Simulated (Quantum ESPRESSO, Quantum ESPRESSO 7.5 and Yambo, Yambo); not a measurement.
# BeTe (F-43m): G0W0 with Yambo, start to end

Aim: the G0W0 gap of BeTe (F-43m) on PBE, step by step.

Calculated with Quantum ESPRESSO 7.5 and Yambo 5.3.0; PBE and many-body steps on it, plane waves.

**What was measured.**

- Gap 2.7 eV: absolute (indirect, Gamma to X) gap; bulk crystal (quoted from earlier experiment) (quoted in “The band structure of BeTe - a combined experimental and theoretical study”, 1997, arxiv:cond-mat/9712266).

- Gap 2.8 eV: absolute (indirect, Gamma to X) gap, second literature value; film (quoted from earlier experiment) (quoted in “The band structure of BeTe - a combined experimental and theoretical study”, 1997, arxiv:cond-mat/9712266).

## Step 1: Starting point

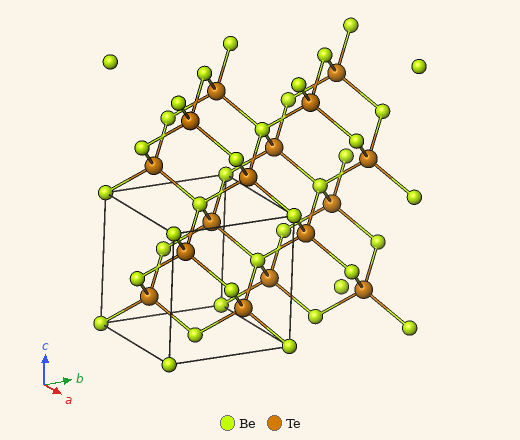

The starting structure, seen slightly off an axis (beryllium green, tellurium orange). 1×2×2 cells are drawn. This picture shows the conventional cell, with its axes. Bonds to atoms that aren't drawn are left out. Some periodic images of atoms are drawn too.

Coordinates:

```cif
data_structure
_symmetry_space_group_name_H-M 'P 1'
_symmetry_Int_Tables_number 1
_cell_length_a 4.0043
_cell_length_b 4.0043
_cell_length_c 4.0043
_cell_angle_alpha 60.000
_cell_angle_beta 60.000
_cell_angle_gamma 60.000
_cell_volume 45.40
loop_
_atom_site_label
_atom_site_type_symbol
_atom_site_fract_x
_atom_site_fract_y
_atom_site_fract_z
_atom_site_occupancy
Be1 Be 0.00000 0.00000 0.00000 1
Te2 Te 0.75000 0.75000 0.75000 1
```

The cell and positions are those that the Materials Project relaxed with its own functionals (PBE, PBE+U or r2SCAN), kept fixed. Spin-orbit coupling is left out unless a step names it.

## Step 2: Ground state

This step: Quantum ESPRESSO 7.5; DFT, PBE, plane waves, norm-conserving pseudopotentials.

The ground-state density comes first.

Input file pw.in:

```
&control
  calculation = 'scf'
  prefix = 'x'
  outdir = 'o'
  pseudo_dir = 'pseudo'
/
&system
  ibrav = 0
  nat = 2
  ntyp = 2
  ecutwfc = 88.0
  nbnd = 19
  force_symmorphic = .true.
/
&electrons
  conv_thr = 1e-10
  electron_maxstep = 80
  mixing_beta = 0.5
/
ATOMIC_SPECIES
  Be 9.012 Be.upf
  Te 127.6 Te.upf
CELL_PARAMETERS angstrom
  -0.0000000000 2.8314587876 2.8314587876
  2.8314587876 0.0000000000 2.8314587876
  2.8314587876 2.8314587876 0.0000000000
ATOMIC_POSITIONS crystal
  Be 0.0000000000 0.0000000000 0.0000000000
  Te 0.7500000000 0.7500000000 0.7500000000
K_POINTS automatic
  6 6 6 0 0 0
```

Command:

```sh
$ OMP_NUM_THREADS=1 mpirun -n 4 pw.x -nk 4 -in pw.in > pw.out
```

Log:

```text
Program PWSCF v.7.5 starts

     This program is part of the open-source Quantum ESPRESSO suite
     for quantum simulation of materials; please cite
         "P. Giannozzi et al., J. Phys.:Condens. Matter 21 395502 (2009);
         "P. Giannozzi et al., J. Phys.:Condens. Matter 29 465901 (2017);
         "P. Giannozzi et al., J. Chem. Phys. 152 154105 (2020);
     in publications or presentations arising from this work. More details at
     Message from routine setup:
     using ibrav=0 with symmetry is DISCOURAGED, use correct ibrav instead

     G-vector sticks info

     bravais-lattice index     =            0
     lattice parameter (alat)  =       7.5670  a.u.
     unit-cell volume          =     306.3778 (a.u.)^3
     number of atoms/cell      =            2
     number of atomic types    =            2
     number of electrons       =        28.00
     number of Kohn-Sham states=           19
     kinetic-energy cutoff     =      88.0000  Ry
     charge density cutoff     =     352.0000  Ry
     scf convergence threshold =      1.0E-10
     mixing beta               =       0.5000
     number of iterations used =            8  plain     mixing
     Exchange-correlation= PBE
                           (   1   4   3   4   0   0   0)

     celldm(1)=   7.567007  celldm(2)=   0.000000  celldm(3)=   0.000000
     celldm(4)=   0.000000  celldm(5)=   0.000000  celldm(6)=   0.000000

     crystal axes: (cart. coord. in units of alat)
               a(1) = (  -0.000000   0.707107   0.707107 )
               a(2) = (   0.707107   0.000000   0.707107 )
               a(3) = (   0.707107   0.707107   0.000000 )

     reciprocal axes: (cart. coord. in units 2 pi/alat)
               b(1) = ( -0.707107  0.707107  0.707107 )
               b(2) = (  0.707107 -0.707107  0.707107 )
               b(3) = (  0.707107  0.707107 -0.707107 )
     Pseudo is Norm-conserving, Zval =  4.0
     Generated using ONCVPSP code by D. R. Hamann
     Using radial grid of 1358 points,  4 beta functions with:
     Pseudo is Norm-conserving + core correction, Zval = 24.0
     Generated using ONCVPSP code by D. R. Hamann
     Using radial grid of 1294 points,  8 beta functions with:
     Be                4.00     9.01200     Be( 1.00)
     Te               24.00   127.60000     Te( 1.00)

     24 Sym. Ops. (no inversion) found

   Cartesian axes

     site n.     atom                  positions (alat units)
         1        Be     tau(   1) = (   0.0000000   0.0000000   0.0000000  )
         2        Te     tau(   2) = (   1.0606602   1.0606602   1.0606602  )

     number of k points=    16
                       cart. coord. in units 2pi/alat
        k(    1) = (   0.0000000   0.0000000   0.0000000), wk =   0.0092593
        k(    2) = (   0.1178511   0.1178511  -0.1178511), wk =   0.0740741
        k(    3) = (   0.2357023   0.2357023  -0.2357023), wk =   0.0740741
        k(    4) = (  -0.3535534  -0.3535534   0.3535534), wk =   0.0370370
        k(    5) = (   0.2357023   0.0000000  -0.0000000), wk =   0.0555556
        k(    6) = (   0.3535534   0.1178511  -0.1178511), wk =   0.2222222
        k(    7) = (  -0.2357023  -0.4714045   0.4714045), wk =   0.2222222
        k(    8) = (  -0.1178511  -0.3535534   0.3535534), wk =   0.2222222
        k(    9) = (   0.0000000  -0.2357023   0.2357023), wk =   0.1111111
        k(   10) = (   0.4714045   0.0000000  -0.0000000), wk =   0.0555556
     [... 4 further rows ...]
        k(   15) = (  -0.1178511  -0.3535534   0.5892557), wk =   0.2222222
        k(   16) = (  -0.7071068   0.2357023   0.0000000), wk =   0.1111111

     Dense  grid:    34327 G-vectors     FFT dimensions: (  45,  45,  45)

     Initial potential from superposition of free atoms

     starting charge      27.9996, renormalised to      28.0000
     Starting wfcs are   15 randomized atomic wfcs +    4 random wfcs

     per-process dynamical memory:    27.1 Mb

     Self-consistent Calculation

     iteration #  1     ecut=    88.00 Ry     beta= 0.50

     Threshold (ethr) on eigenvalues was too large:
     Diagonalizing with lowered threshold

     total energy              =    -588.95475943 Ry
     estimated scf accuracy    <       0.03227431 Ry

     iteration #  2     ecut=    88.00 Ry     beta= 0.50

     total energy              =    -588.95643516 Ry
     estimated scf accuracy    <       0.00414585 Ry

     iteration #  3     ecut=    88.00 Ry     beta= 0.50

     total energy              =    -588.95666792 Ry
     estimated scf accuracy    <       0.00028314 Ry

     iteration #  4     ecut=    88.00 Ry     beta= 0.50

     total energy              =    -588.95669241 Ry
     estimated scf accuracy    <       0.00001333 Ry

     iteration #  5     ecut=    88.00 Ry     beta= 0.50

     total energy              =    -588.95669469 Ry
     estimated scf accuracy    <       0.00000053 Ry

     iteration #  6     ecut=    88.00 Ry     beta= 0.50

     total energy              =    -588.95669488 Ry
     estimated scf accuracy    <       0.00000001 Ry

     iteration #  7     ecut=    88.00 Ry     beta= 0.50

     total energy              =    -588.95669489 Ry
     estimated scf accuracy    <          4.4E-09 Ry

     iteration #  8     ecut=    88.00 Ry     beta= 0.50

     total energy              =    -588.95669489 Ry
     estimated scf accuracy    <          3.4E-10 Ry

     iteration #  9     ecut=    88.00 Ry     beta= 0.50

     End of self-consistent calculation

          k = 0.0000 0.0000 0.0000 (  4279 PWs)   bands (ev):

  -150.4589-100.4840-100.4840-100.4840 -91.9314 -27.7629 -27.7629 -27.7629
   -27.7508 -27.7508  -3.7514   8.4384   8.4384   8.4384  12.0832  12.0832
    12.0832  12.1482  16.7384

          k = 0.1179 0.1179-0.1179 (  4285 PWs)   bands (ev):

  -150.4589-100.4840-100.4840-100.4840 -91.9314 -27.7621 -27.7621 -27.7621
   -27.7510 -27.7510  -3.4996   6.4828   8.0719   8.0719  11.8896  12.6145
    12.6145  14.1380  17.3592

          k = 0.2357 0.2357-0.2357 (  4272 PWs)   bands (ev):

  -150.4589-100.4840-100.4840-100.4840 -91.9313 -27.7612 -27.7606 -27.7606
   -27.7506 -27.7506  -2.8730   4.0717   7.5445   7.5445  11.6015  13.0798
    13.0798  16.1943  17.7324

          k =-0.3536-0.3536 0.3536 (  4314 PWs)   bands (ev):

     [... further k-points ...]

     highest occupied, lowest unoccupied level (ev):     8.4384   10.4653

!    total energy              =    -588.95669489 Ry
     estimated scf accuracy    <          3.5E-11 Ry

     The total energy is the sum of the following terms:
     one-electron contribution =    -453.99447766 Ry
     hartree contribution      =     210.24226870 Ry
     xc contribution           =     -77.18162023 Ry
     ewald contribution        =    -268.02286570 Ry

     convergence has been achieved in   9 iterations

     XML data file, charge density, pseudopotentials, collected wavefunctions

=------------------------------------------------------------------------------=
   JOB DONE.
=------------------------------------------------------------------------------=
```

Elapsed: 5.5 s, on 4 MPI ranks of Arm Neoverse V2, shared host; peak memory 0.27 GiB.

Numbers from this step:

```yaml
total_energy: -8013.1641 eV
gap: 2.027 eV
k_of_the_valence_top: 0, 0, 0
k_of_the_conduction_bottom: 0, -0.5, -0.5
least_direct_gap: 3.645 eV
```

The gap is indirect, with the least direct gap 1.62 eV higher.

## Step 3: Bands along the symmetry lines

Levels along a band path, at the cheap level, show where the edges lie and whether the meshes to come will hold them.

Input file pw.in:

```
&control
  calculation = 'bands'
  prefix = 'x'
  outdir = 'o'
  pseudo_dir = 'pseudo'
/
&system
  ibrav = 0
  nat = 2
  ntyp = 2
  ecutwfc = 88.0
  nbnd = 20
  force_symmorphic = .true.
/
&electrons
  conv_thr = 1e-9
  electron_maxstep = 80
  diago_full_acc = .true.
  diago_thr_init = 5e-6
/
ATOMIC_SPECIES
  Be 9.012 Be.upf
  Te 127.6 Te.upf
CELL_PARAMETERS angstrom
  -0.0000000000 2.8314587876 2.8314587876
  2.8314587876 0.0000000000 2.8314587876
  2.8314587876 2.8314587876 0.0000000000
ATOMIC_POSITIONS crystal
  Be 0.0000000000 0.0000000000 0.0000000000
  Te 0.7500000000 0.7500000000 0.7500000000
K_POINTS crystal
  50
  0.00000000 0.00000000 0.00000000 1
  -0.06250000 -0.06250000 0.00000000 1
  -0.12500000 -0.12500000 0.00000000 1
  -0.18750000 -0.18750000 0.00000000 1
  -0.25000000 -0.25000000 0.00000000 1
  -0.31250000 -0.31250000 0.00000000 1
  -0.37500000 -0.37500000 0.00000000 1
  -0.43750000 -0.43750000 0.00000000 1
  -0.50000000 -0.50000000 0.00000000 1
  -0.48437500 -0.48437500 0.03125000 1
  -0.46875000 -0.46875000 0.06250000 1
  -0.45312500 -0.45312500 0.09375000 1
  -0.43750000 -0.43750000 0.12500000 1
  -0.42187500 -0.42187500 0.15625000 1
  -0.40625000 -0.40625000 0.18750000 1
  -0.39062500 -0.39062500 0.21875000 1
  -0.37500000 -0.37500000 0.25000000 1
  -0.37500000 0.00000000 0.37500000 1
  -0.32812500 0.00000000 0.32812500 1
  -0.28125000 0.00000000 0.28125000 1
  -0.23437500 0.00000000 0.23437500 1
  -0.18750000 0.00000000 0.18750000 1
  -0.14062500 0.00000000 0.14062500 1
  -0.09375000 0.00000000 0.09375000 1
  -0.04687500 0.00000000 0.04687500 1
  0.00000000 0.00000000 0.00000000 1
  0.00000000 0.00000000 0.06250000 1
  0.00000000 0.00000000 0.12500000 1
  0.00000000 0.00000000 0.18750000 1
  0.00000000 0.00000000 0.25000000 1
  0.00000000 0.00000000 0.31250000 1
  0.00000000 0.00000000 0.37500000 1
  0.00000000 0.00000000 0.43750000 1
  -0.00000000 -0.00000000 0.50000000 1
  -0.06250000 -0.03125000 0.46875000 1
  -0.12500000 -0.06250000 0.43750000 1
  -0.18750000 -0.09375000 0.40625000 1
  -0.25000000 -0.12500000 0.37500000 1
  -0.31250000 -0.15625000 0.34375000 1
  -0.37500000 -0.18750000 0.31250000 1
  -0.43750000 -0.21875000 0.28125000 1
  -0.50000000 -0.25000000 0.25000000 1
  -0.50000000 -0.28125000 0.21875000 1
  -0.50000000 -0.31250000 0.18750000 1
  -0.50000000 -0.34375000 0.15625000 1
  -0.50000000 -0.37500000 0.12500000 1
  -0.50000000 -0.40625000 0.09375000 1
  -0.50000000 -0.43750000 0.06250000 1
  -0.50000000 -0.46875000 0.03125000 1
  -0.50000000 -0.50000000 0.00000000 1
```

Log:

```text
[banner, memory and clock lines left out]
Program PWSCF v.7.5 starts

     Atomic positions and unit cell read from directory:
     o/x.save/

     Message from routine setup:
     using ibrav=0 with symmetry is DISCOURAGED, use correct ibrav instead

     G-vector sticks info

     bravais-lattice index     =            0
     lattice parameter (alat)  =       7.5670  a.u.
     unit-cell volume          =     306.3778 (a.u.)^3
     number of atoms/cell      =            2
     number of atomic types    =            2
     number of electrons       =        28.00
     number of Kohn-Sham states=           20
     kinetic-energy cutoff     =      88.0000  Ry
     charge density cutoff     =     352.0000  Ry
     Exchange-correlation= PBE
                           (   1   4   3   4   0   0   0)

     celldm(1)=   7.567007  celldm(2)=   0.000000  celldm(3)=   0.000000
     celldm(4)=   0.000000  celldm(5)=   0.000000  celldm(6)=   0.000000

     crystal axes: (cart. coord. in units of alat)
               a(1) = (  -0.000000   0.707107   0.707107 )
               a(2) = (   0.707107   0.000000   0.707107 )
               a(3) = (   0.707107   0.707107   0.000000 )

     reciprocal axes: (cart. coord. in units 2 pi/alat)
               b(1) = ( -0.707107  0.707107  0.707107 )
               b(2) = (  0.707107 -0.707107  0.707107 )
               b(3) = (  0.707107  0.707107 -0.707107 )
     Pseudo is Norm-conserving, Zval =  4.0
     Generated using ONCVPSP code by D. R. Hamann
     Using radial grid of 1358 points,  4 beta functions with:
     Pseudo is Norm-conserving + core correction, Zval = 24.0
     Generated using ONCVPSP code by D. R. Hamann
     Using radial grid of 1294 points,  8 beta functions with:
     Be                4.00     9.01200     Be( 1.00)
     Te               24.00   127.60000     Te( 1.00)

     24 Sym. Ops. (no inversion) found

   Cartesian axes

     site n.     atom                  positions (alat units)
         1        Be     tau(   1) = (   0.0000000   0.0000000   0.0000000  )
         2        Te     tau(   2) = (   1.0606602   1.0606602   1.0606602  )

     number of k points=    50
                       cart. coord. in units 2pi/alat
        k(    1) = (   0.0000000   0.0000000   0.0000000), wk =   0.0400000
        k(    2) = (   0.0000000   0.0000000  -0.0883883), wk =   0.0400000
        k(    3) = (   0.0000000   0.0000000  -0.1767767), wk =   0.0400000
[...]
[... 38 further rows ...]
        k(   49) = (   0.0441942  -0.0000000  -0.7071068), wk =   0.0400000
        k(   50) = (   0.0000000   0.0000000  -0.7071068), wk =   0.0400000

     Dense  grid:    34327 G-vectors     FFT dimensions: (  45,  45,  45)

     The potential is recalculated from file :
     o/x.save/charge-density

     Starting wfcs are   15 randomized atomic wfcs +    5 random wfcs

     Band Structure Calculation

     End of band structure calculation

          k = 0.0000 0.0000 0.0000 (  4279 PWs)   bands (ev):

  -150.4588-100.4840-100.4840-100.4840 -91.9314 -27.7629 -27.7629 -27.7629
   -27.7508 -27.7508  -3.7514   8.4384   8.4384   8.4384  12.0832  12.0832
    12.0832  12.1482  16.7384  18.8475

          k = 0.0000 0.0000-0.0884 (  4288 PWs)   bands (ev):

  -150.4588-100.4840-100.4840-100.4840 -91.9314 -27.7629 -27.7626 -27.7626
   -27.7512 -27.7507  -3.7028   8.1040   8.2469   8.2469  11.9582  12.3498
    12.3498  12.5090  16.8821  17.8902

          k = 0.0000 0.0000-0.1768 (  4280 PWs)   bands (ev):

  -150.4588-100.4840-100.4840-100.4840 -91.9314 -27.7628 -27.7618 -27.7618
   -27.7513 -27.7504  -3.5595   7.3486   7.8013   7.8013  11.7058  13.0178
    13.0178  13.1562  16.6059  17.5977

          k =-0.0000 0.0000-0.2652 (  4264 PWs)   bands (ev):

[...]
k = 0.0000 0.0000-0.3536 (  4256 PWs)   bands (ev):

[...]
k = 0.0000-0.0000-0.4419 (  4260 PWs)   bands (ev):

[...]
k =-0.0000 0.0000-0.5303 (  4276 PWs)   bands (ev):

[...]
k = 0.0000-0.0000-0.6187 (  4272 PWs)   bands (ev):

[...]
k = 0.5303-0.0000-0.5303 (  4272 PWs)   bands (ev):

[...]
k = 0.0000 0.0000 0.0000 (  4279 PWs)   bands (ev):

[...]
k = 0.1326 0.0000-0.7071 (  4260 PWs)   bands (ev):

[...]
k = 0.0884-0.0000-0.7071 (  4258 PWs)   bands (ev):

[...]
k = 0.0442-0.0000-0.7071 (  4258 PWs)   bands (ev):

  -150.4588-100.4840-100.4840-100.4840 -91.9314 -27.7637 -27.7567 -27.7566
   -27.7527 -27.7484  -1.9773   3.4354   5.8247   5.8357  10.5359  11.2155
    17.9953  18.0036  19.8361  21.0507

          k = 0.0000 0.0000-0.7071 (  4264 PWs)   bands (ev):

  -150.4588-100.4840-100.4840-100.4840 -91.9314 -27.7640 -27.7567 -27.7567
   -27.7528 -27.7484  -1.9784   3.4227   5.8607   5.8607  10.4653  11.1494
    18.0844  18.0844  19.9022  21.2690

     XML data file, pseudopotentials, collected wavefunctions
```

Elapsed: 4.5 s, on 4 MPI ranks; peak memory 0.24 GiB.

This step gave:

| Item | Value |
| --- | --- |
| gap | 2.027 eV |
| k of the valence top | 0, 0, 0 |
| k of the conduction bottom | -0.5, -0.5, 0 |
| least direct gap | 3.645 eV |

The gap is 2.027 eV, as in the run before at this level.

Electronic bands along the path, in eV, zero at the top of the highest filled band:

```
    point  band 11  band 12  band 13  band 14  band 15  band 16  band 17  band 18
        Γ   -12.19     0.00     0.00     0.00     3.64     3.64     3.64     3.71
        X   -10.42    -5.02    -2.58    -2.58     2.03     2.71     9.65     9.65
        U   -10.44    -4.67    -3.78    -2.17     2.75     5.28     7.86     8.13
jump to K   -10.44    -4.67    -3.78    -2.17     2.75     5.28     7.86     8.13
        Γ   -12.19     0.00     0.00     0.00     3.64     3.64     3.64     3.71
        L   -10.89    -5.43    -1.10    -1.10     3.05     4.62     4.62     7.84
        W   -10.39    -4.50    -3.60    -3.12     5.30     5.54     5.60     6.15
        X   -10.42    -5.02    -2.58    -2.58     2.03     2.71     9.65     9.65
```

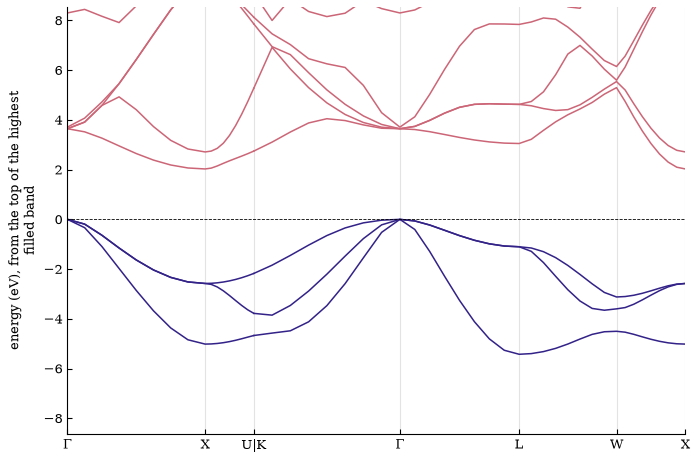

Electronic bands along the path; lines of filled and empty bands in two colours.

(Continued in part 2 of 3.)

[Paths, hosts, dates, memory and timing lines, banners, echoed tables and standing remarks are left out of the program output.]

[Logs are printed without paths, hosts, clocks, repeated set-up lines and the standing remarks that a program may print on its own settings, such as how far it seeks lower states.]

[Runs of the session that timed out or met a known fault of the program may be left out.]

[Hosts, paths, dates, database ids (printed as entryN), source tags and the programs' standing remarks are cut or masked in the printed files.]
